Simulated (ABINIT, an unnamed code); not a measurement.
# CaS (Oldhamite): third-order response

Aim: Raman and infrared lines of CaS (Oldhamite).

Calculated with ABINIT 10.8.3; DFT LDA, scalar-relativistic, plane waves, PseudoDojo norm-conserving pseudopotentials.

The database entry behind the starting cell differs from later determinations by our own check (0.1 to 0.3 % short, probably kX units), so it need not match the best structure at ambient conditions.

## 1. Set-up

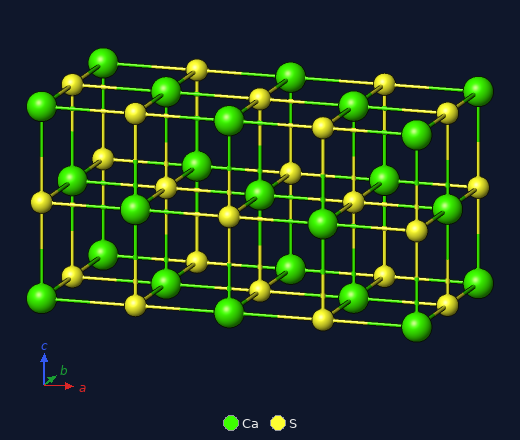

Start, viewed slightly off an axis; calcium green, sulfur yellow. 2×1×1 cells are drawn. This picture shows the conventional cell, with its axes. Some periodic images of atoms are drawn too.

## 2. Relaxation

The harmonic expansion needs vanishing forces, and a free crystal bears no stress, so cell and atoms are brought to rest. Stress is more sensitive to the basis than forces are: the last 3 Ha under the cutoff are smoothed with ecutsm, and the cutoff is raised above that of the later runs.

The starting cell comes from a relaxation made beforehand in the unnamed code (LDA, PseudoDojo NC).

Input file relax.abi:

```
# relaxation
ionmov 2
optcell 2
dilatmx 1.08
ntime 40
tolmxf 1.0d-05
tolvrs 1.0d-14
prtwf 0
prtden 0
chksymtnons 0

# basis, mesh and filling
ecut 38.0
ecutsm 3.0
ngkpt 8 8 8
nshiftk 1
shiftk 0.0 0.0 0.0
istwfk *1
occopt 1
nband 8
nstep 100
diemac 9.0
prtebands 0
prtgsr 0

# cell and atoms
acell 7.432300048 7.432300048 7.432300048
rprim 
    0.0 0.7071067812 0.7071067812
    0.7071067812 0.0 0.7071067812
    0.7071067812 0.7071067812 0.0
ntypat 2
znucl 20 16
natom 2
typat 1 2
xred 
    0.0 0.0 0.0
    0.5 0.5 0.5
pp_dirpath "./pseudo"
pseudos "Ca.upf, S.upf"
```

On the command line:

```console
$ OMP_NUM_THREADS=1 mpirun -n 4 abinit relax.abi > relax.log
```

Numbers of over 12 decimals in the logs are rounded to 6 here.

relax.abo, the main output file:

```text
[banners, grids, parts of the stress and lines that vanish by symmetry left out]
- input  file    -> relax.abi
- output file    -> relax.abo
- root for input  files -> relaxi
[...]
Symmetries : space group Fm -3 m (#225); Bravais cF (face-center cubic)
[...]
mpw =        4128          nfft =      110592          nkpt =          29
[...]
== DATASET  1 ==================================================================
[...]
cutoff_energies: {ecut:  38.0, pawecutdg:  -1.0, }
[...]
ETOT  1  -49.860493404408    -4.986E+01 7.932E-02 1.604E+02
 ETOT  2  -49.893203849893    -3.271E-02 1.989E-03 8.139E+01
 ETOT  3  -49.899938654951    -6.735E-03 1.204E-04 7.712E-01
 ETOT  4  -49.900052601812    -1.139E-04 2.417E-05 4.402E-03
 ETOT  5  -49.900054197576    -1.596E-06 9.126E-07 3.570E-03
[...]
ETOT 13  -49.900054521539    -2.814E-12 1.318E-14 1.008E-13
 ETOT 14  -49.900054521537     1.997E-12 2.392E-15 1.100E-15
 At SCF step   14       vres2   =  1.10E-15 < tolvrs=  1.00E-14 =>converged.
[...]
sigma(1 1)=  4.55075376E-08  sigma(3 2)=  0.00000000E+00
  sigma(2 2)=  4.55075376E-08  sigma(3 1)=  0.00000000E+00
  sigma(3 3)=  4.55075376E-08  sigma(2 1)=  0.00000000E+00
[...]
convergence: {deltae:  1.997E-12, res2:  1.100E-15, residm:  2.392E-15, diffor: null, }
etotal    :  -4.99000545E+01
[...]
At Broyd/MD step   1, gradients are converged :
[...]
sigma(1 1)=  4.55075376E-08  sigma(3 2)=  0.00000000E+00
  sigma(2 2)=  4.55075376E-08  sigma(3 1)=  0.00000000E+00
  sigma(3 3)=  4.55075376E-08  sigma(2 1)=  0.00000000E+00
[...]
- sigma(1 1)=  1.33887798E-03  sigma(3 2)=  0.00000000E+00
- sigma(2 2)=  1.33887798E-03  sigma(3 1)=  0.00000000E+00
- sigma(3 3)=  1.33887798E-03  sigma(2 1)=  0.00000000E+00
[...]
fcart     -0.0000000000E+00 -0.0000000000E+00 -0.0000000000E+00
           strten      4.5507537584E-08  4.5507537584E-08  4.5507537585E-08
================================================================================

[key lines of the parts left out:]
pressure_GPa:  -1.3389E-03
Total energy (etotal) [Ha]= -4.99000545215370E+01
```

It took 16 s on 4 MPI ranks of Intel Xeon at 2.70GHz, shared host.

Little changed from the start: no atom moved by 0.005 Å and no cell edge by 0.1 %.

Read from the output:

```yaml
volume_per_atom: 21.51 Å³
pressure: -0.001339 GPa
```

## 3. Ground state

The response is built on these wavefunctions, so the potential is converged far more tightly than an energy would need. The mesh is shifted off Γ, since shifted meshes converge sums over the zone faster.

Input file gs.abi:

```
# ground state
tolvrs 1.0d-16
prtden 1
prtwf 1

# basis, mesh and filling
ecut 30.0
ngkpt 6 6 6
nshiftk 4
shiftk 
    0.5 0.5 0.5
    0.5 0.0 0.0
    0.0 0.5 0.0
    0.0 0.0 0.5
istwfk *1
occopt 1
nband 8
nstep 100
diemac 9.0
prtebands 0
prtgsr 0

# cell and atoms
acell 7.432300048 7.432300048 7.432300048
rprim 
    0.0 0.7071067812 0.7071067812
    0.7071067812 0.0 0.7071067812
    0.7071067812 0.7071067812 0.0
ntypat 2
znucl 20 16
natom 2
typat 1 2
xred 
    0.0 0.0 0.0
    0.5 0.5 0.5
pp_dirpath "./pseudo"
pseudos "Ca.upf, S.upf"
```

On the command line:

```console
$ OMP_NUM_THREADS=1 mpirun -n 4 abinit gs.abi > gs.log
```

gs.abo, the main output file:

```text
[banners, grids, parts of the stress and lines that vanish by symmetry left out]
- input  file    -> gs.abi
- output file    -> gs.abo
- root for input  files -> gsi
[...]
Symmetries : space group Fm -3 m (#225); Bravais cF (face-center cubic)
[...]
mpw =        2291          nfft =       64000          nkpt =          28
[...]
== DATASET  1 ==================================================================
[...]
cutoff_energies: {ecut:  30.0, pawecutdg:  -1.0, }
[...]
ETOT  1  -49.865016633082    -4.987E+01 4.342E-02 9.246E+01
 ETOT  2  -49.893115119478    -2.810E-02 6.770E-04 4.701E+01
 ETOT  3  -49.899824394715    -6.709E-03 1.189E-04 4.278E-01
 ETOT  4  -49.899933988454    -1.096E-04 1.417E-05 2.463E-03
 ETOT  5  -49.899935329406    -1.341E-06 4.783E-07 2.198E-03
[...]
ETOT 14  -49.899935653677    -1.783E-12 1.208E-16 6.740E-15
 ETOT 15  -49.899935653676     1.137E-12 2.399E-17 3.512E-17
 At SCF step   15       vres2   =  3.51E-17 < tolvrs=  1.00E-16 =>converged.
[...]
sigma(1 1)=  4.91322517E-06  sigma(3 2)=  0.00000000E+00
  sigma(2 2)=  4.91322517E-06  sigma(3 1)=  0.00000000E+00
  sigma(3 3)=  4.91322517E-06  sigma(2 1)=  0.00000000E+00
[...]
convergence: {deltae:  1.137E-12, res2:  3.512E-17, residm:  2.399E-17, diffor: null, }
etotal    :  -4.98999357E+01
[...]
sigma(1 1)=  4.91322517E-06  sigma(3 2)=  0.00000000E+00
  sigma(2 2)=  4.91322517E-06  sigma(3 1)=  0.00000000E+00
  sigma(3 3)=  4.91322517E-06  sigma(2 1)=  0.00000000E+00
[...]
- sigma(1 1)=  1.44552075E-01  sigma(3 2)=  0.00000000E+00
- sigma(2 2)=  1.44552075E-01  sigma(3 1)=  0.00000000E+00
- sigma(3 3)=  1.44552075E-01  sigma(2 1)=  0.00000000E+00
[...]
fcart     -0.0000000000E+00 -0.0000000000E+00 -0.0000000000E+00
           strten      4.9132251699E-06  4.9132251699E-06  4.9132251699E-06
================================================================================

[key lines of the parts left out:]
pressure_GPa:  -1.4455E-01
```

Run time: 11 s. Hardware: 4 MPI ranks.

Read from the output:

```
pressure : -0.1446 GPa
```

The cell stands at -0.14 GPa: the relaxation ran with a smoothed and higher cutoff and on another k mesh.

## 4. The gap at rest

Empty bands on the ground state's density check that the gap assumed so far is there in this cell.

Input file gap.abi:

```
# empty bands on the ground state's density
iscf -2
getden_filepath "gso_DEN"
tolwfr 1.0d-12
nbdbuf 2
prtwf 0

# basis, mesh and filling
ecut 30.0
ngkpt 8 8 8
nshiftk 1
shiftk 0.0 0.0 0.0
istwfk *1
occopt 1
nband 12
nstep 100
diemac 9.0
prtebands 0
prtgsr 0

# cell and atoms
acell 7.432300048 7.432300048 7.432300048
rprim 
    0.0 0.7071067812 0.7071067812
    0.7071067812 0.0 0.7071067812
    0.7071067812 0.7071067812 0.0
ntypat 2
znucl 20 16
natom 2
typat 1 2
xred 
    0.0 0.0 0.0
    0.5 0.5 0.5
pp_dirpath "./pseudo"
pseudos "Ca.upf, S.upf"
```

On the command line:

```console
$ OMP_NUM_THREADS=1 mpirun -n 4 abinit gap.abi > gap.log
```

gap.abo, the main output file:

```text
[banners, grids, parts of the stress and lines that vanish by symmetry left out]
- input  file    -> gap.abi
- output file    -> gap.abo
- root for input  files -> gapi
[...]
Symmetries : space group Fm -3 m (#225); Bravais cF (face-center cubic)
[...]
mpw =        2286          nfft =       64000          nkpt =          29
[...]
== DATASET  1 ==================================================================
[...]
cutoff_energies: {ecut:  30.0, pawecutdg:  -1.0, }
[...]
-outvars: echo values of variables after computation
            acell      7.4323000480E+00  7.4323000480E+00  7.4323000480E+00 Bohr
================================================================================
```

Run time: 16 s. Hardware: 4 MPI ranks.

This step gave:

```yaml
gap_on_the_k_mesh: 1.973 eV
```

In this cell the gap on the mesh is 2.0 eV, indirect (smallest direct 2.8 eV), so fixed occupations hold.

## 5. Zone-centre response

The derivative of the wavefunctions by k comes first, since the response to a field is built on it; then the field and the displacements that symmetry doesn't supply are solved at q = 0. By the 2n+1 theorem the first-order wavefunctions also give third derivatives: Raman tensors and the non-linear susceptibility.

It reads the wavefunctions written in step 3.

Input file dfpt_gamma.abi:

```
ndtset 3

# common to the responses
getwfk_filepath "gso_WFK"
kptopt 2
nqpt 1
qpt 0.0 0.0 0.0
asr 0
chneut 0

# d/dk
rfelfd1 2
rfdir1 1 1 1
iscf1 -3
tolwfr1 1.0d-20

# displacements, field
rfphon2 1
rfatpol2 1 2
rfdir2 1 1 1
rfelfd2 3
getddk2 1
tolvrs2 1.0d-10
prepanl2 1
prtden2 1

# third order
optdriver3 5
getden_filepath3 "gso_DEN"
get1den3 2
get1wf3 2
getddk3 1
d3e_pert1_elfd3 1
d3e_pert1_phon3 1
d3e_pert1_atpol3 1 2
d3e_pert1_dir3 1 1 1
d3e_pert2_elfd3 1
d3e_pert2_dir3 1 1 1
d3e_pert3_elfd3 1
d3e_pert3_dir3 1 1 1
usepead3 1
tolvrs3 1.0d-10

# basis, mesh and filling
ecut 30.0
ngkpt 6 6 6
nshiftk 4
shiftk 
    0.5 0.5 0.5
    0.5 0.0 0.0
    0.0 0.5 0.0
    0.0 0.0 0.5
istwfk *1
occopt 1
nband 8
nstep 100
diemac 9.0
prtebands 0
prtgsr 0

# cell and atoms
acell 7.432300048 7.432300048 7.432300048
rprim 
    0.0 0.7071067812 0.7071067812
    0.7071067812 0.0 0.7071067812
    0.7071067812 0.7071067812 0.0
ntypat 2
znucl 20 16
natom 2
typat 1 2
xred 
    0.0 0.0 0.0
    0.5 0.5 0.5
pp_dirpath "./pseudo"
pseudos "Ca.upf, S.upf"
```

On the command line:

```console
$ OMP_NUM_THREADS=1 mpirun -n 4 abinit dfpt_gamma.abi > dfpt_gamma.log
```

dfpt_gamma.abo, the main output file:

```text
[banners, grids, parts of the stress and lines that vanish by symmetry left out]
- input  file    -> dfpt_gamma.abi
- output file    -> dfpt_gamma.abo
- root for input  files -> dfpt_gammai
[...]
DATASET    1 : space group Fm -3 m (#225); Bravais cF (face-center cubic)
[...]
nfft =       64000          nkpt =         432
[...]
DATASET    2 : space group Fm -3 m (#225); Bravais cF (face-center cubic)
[...]
nfft =       64000          nkpt =         432
[...]
DATASET    3 : space group Fm -3 m (#225); Bravais cF (face-center cubic)
[...]
mpw =        2291          nfft =       64000          nkpt =         432
[...]
== DATASET  1 ==================================================================
[...]
cutoff_energies: {ecut:  30.0, pawecutdg:  -1.0, }
[...]
- 16.00000   6.00000  180309                  znucl, zion, pspdat
[...]
Perturbation : derivative vs k along direction   1
[...]
-ETOT  1  -15.149967535134     -1.515E+01 2.408E-01 0.000E+00
 ETOT  2  -15.346957507457     -1.970E-01 2.538E-02 0.000E+00
 ETOT  3  -15.354752803345     -7.795E-03 1.746E-03 0.000E+00
 ETOT  4  -15.355183837959     -4.310E-04 1.280E-04 0.000E+00
 ETOT  5  -15.355210898936     -2.706E-05 1.357E-05 0.000E+00
[...]
At SCF step   21   max residual=  1.00E-20 < tolwfr=  1.00E-20 =>converged.
[...]
Perturbation : derivative vs k along direction   2
[...]
-ETOT  1  -15.149967534854     -1.515E+01 2.408E-01 0.000E+00
[...]
At SCF step   21   max residual=  1.00E-20 < tolwfr=  1.00E-20 =>converged.
[...]
Perturbation : derivative vs k along direction   3
[...]
-ETOT  1  -15.149967534574     -1.515E+01 2.408E-01 0.000E+00
[...]
At SCF step   21   max residual=  1.00E-20 < tolwfr=  1.00E-20 =>converged.
[...]
1        1       1.4896136612   -0.0000000000
     1        2       0.7448068306   -0.0000000000
     1        3       0.7448068306    0.0000000000
     2        1       0.7448068306   -0.0000000000
     2        2       1.4896136612   -0.0000000000
     2        3       0.7448068306    0.0000000000
     3        1       0.7448068306    0.0000000000
     3        2       0.7448068306    0.0000000000
     3        3       1.4896136612    0.0000000000
[...]
== DATASET  2 ==================================================================
[...]
cutoff_energies: {ecut:  30.0, pawecutdg:  -1.0, }
[...]
Perturbation : displacement of atom   1   along direction   1
[...]
-ETOT  1   5.976451     -2.455E+03 1.079E+01 7.293E+02
[...]
At SCF step   13       vres2   =  5.91E-12 < tolvrs=  1.00E-10 =>converged.
[...]
Perturbation : displacement of atom   2   along direction   1
[...]
-ETOT  1   3.483256     -3.884E+02 1.465E+00 2.449E+03
[...]
At SCF step   12       vres2   =  7.12E-12 < tolvrs=  1.00E-10 =>converged.
[...]
Perturbation : homogeneous electric field along direction   1
[...]
-ETOT  1  -91.181589289242     -9.118E+01 1.422E+01 4.018E+04
[...]
At SCF step   14       vres2   =  2.61E-11 < tolvrs=  1.00E-10 =>converged.
[...]
Perturbation : homogeneous electric field along direction   2
[...]
-ETOT  1  -91.181589287568     -9.118E+01 1.422E+01 4.018E+04
[...]
At SCF step   14       vres2   =  2.61E-11 < tolvrs=  1.00E-10 =>converged.
[...]
Perturbation : homogeneous electric field along direction   3
[...]
-ETOT  1  -91.181589285895     -9.118E+01 1.422E+01 4.018E+04
[...]
ETOT 13  -108.96993973326     -8.242E-12 2.493E-11 3.962E-09
 ETOT 14  -108.96993973326     -2.771E-12 1.069E-12 2.606E-11
 At SCF step   14       vres2   =  2.61E-11 < tolvrs=  1.00E-10 =>converged.
[...]
Dielectric tensor, in cartesian coordinates,
[...]
1    4   1    4         5.4000472319        -0.0000000000
   1    4   2    4         0.0000000000        -0.0000000000
   1    4   3    4        -0.0000000000        -0.0000000000
   2    4   1    4         0.0000000000        -0.0000000000
   2    4   2    4         5.4000472319        -0.0000000000
   2    4   3    4         0.0000000000        -0.0000000000
   3    4   1    4        -0.0000000000        -0.0000000000
   3    4   2    4         0.0000000000        -0.0000000000
   3    4   3    4         5.4000472319        -0.0000000000
  Effective charges, in cartesian coordinates,
[...]
1    1   1    4         2.3542154129         0.0000000000
   2    1   1    4        -0.0000000000         0.0000000000
   3    1   1    4         0.0000000000         0.0000000000
   1    2   1    4        -2.3538489799         0.0000000000
   2    2   1    4         0.0000000000         0.0000000000
[...]
Effective charges, in cartesian coordinates,
[...]
2    4   1    2         0.0000000000         0.0000000000
   3    4   1    2         0.0000000000         0.0000000000
   1    4   2    2         0.0000000000         0.0000000000
   2    4   2    2        -2.3538489286         0.0000000000
   3    4   2    2        -0.0000000000         0.0000000000
   1    4   3    2         0.0000000000         0.0000000000
   2    4   3    2        -0.0000000000         0.0000000000
   3    4   3    2        -2.3538489286         0.0000000000
  Phonon wavevector (reduced coordinates) :  0.00000  0.00000  0.00000
 Phonon energies in Hartree :
[...]
Phonon frequencies in cm-1    :
-  1.319938E+00  1.319938E+00  1.319938E+00  2.426853E+02  2.426853E+02
-  2.426853E+02
  Phonon at Gamma, with non-analyticity in the
[...]
Phonon energies in Hartree :
[...]
Phonon frequencies in cm-1    :
-  1.319938E+00  1.319938E+00  1.319970E+00  2.426853E+02  2.426853E+02
-  3.532537E+02
  Phonon at Gamma, with non-analyticity in the
[...]
Phonon energies in Hartree :
[...]
Phonon frequencies in cm-1    :
-  1.319938E+00  1.319938E+00  1.319970E+00  2.426853E+02  2.426853E+02
-  3.532537E+02
  Phonon at Gamma, with non-analyticity in the
[...]
Phonon energies in Hartree :
[...]
Phonon frequencies in cm-1    :
-  1.319938E+00  1.319938E+00  1.319970E+00  2.426853E+02  2.426853E+02
-  3.532537E+02
[...]
== DATASET  3 ==================================================================
[...]
cutoff_energies: {ecut:  30.0, pawecutdg:  -1.0, }
[...]
1          1       -0.000000000       -0.000000000       -0.000000000
[...]
1          2       -0.000000000       -0.000000000       -0.000000000
[...]
1          3       -0.000000000       -0.000000000       -0.000000000
[...]
2          1       -0.000000000       -0.000000000       -0.000000000
[...]
2          2       -0.000000000       -0.000000000       -0.000000000
[...]
2          3       -0.000000000       -0.000000000       -0.000000000
[...]
strten2     0.0000000000E+00  0.0000000000E+00  0.0000000000E+00
           strten3     0.0000000000E+00  0.0000000000E+00  0.0000000000E+00
================================================================================
```

It took 23 min on 4 MPI ranks.

Numbers from this step:

```yaml
miss_of_the_charge_sum_rule: 3.66e-4 e
largest_acoustic_frequency_at_the_zone_centre_before_the_sum_rule: 1.32 cm⁻¹
highest_optical_zone_centre_mode_no_lo_to_term: 242.7 cm⁻¹
lowest_optical_zone_centre_mode: 242.7 cm⁻¹
mean_high_frequency_dielectric_constant: 5.4
largest_born_charge_in_size_third_of_the_trace: 2.354 e
```

Born charge (rows field, columns displacement), before the sum rule (e), principal values of the symmetric part by kind of site:

| atom | atoms with these values | low | middle | high | mean |
| --- | --- | --- | --- | --- | --- |
| Ca1 | 1 | 2.35 | 2.35 | 2.35 | 2.35 |
| S2 | 1 | -2.35 | -2.35 | -2.35 | -2.35 |

In full for S2:

```
-2.35  0.00  0.00
 0.00 -2.35  0.00
 0.00  0.00 -2.35
```

High-frequency dielectric tensor:

```
5.40 0.00 0.00
0.00 5.40 0.00
0.00 0.00 5.40
```

The acoustic modes at Γ come out as far as 1.3 cm⁻¹ from zero, where they should vanish, a small numerical error; the Born charges miss their sum rule by 3.7e-4 e, which is good.

[end of part 1 of 3]

[Host names and launcher messages were left out of these logs when they were recorded.]

[Logs are printed without paths, hosts, clocks, repeated set-up lines and the standing remarks that a program may print on its own settings, such as how far it seeks lower states.]

[Hosts, paths, dates, database ids (printed as entryN), source tags and the programs' standing remarks are cut or masked in the printed files.]
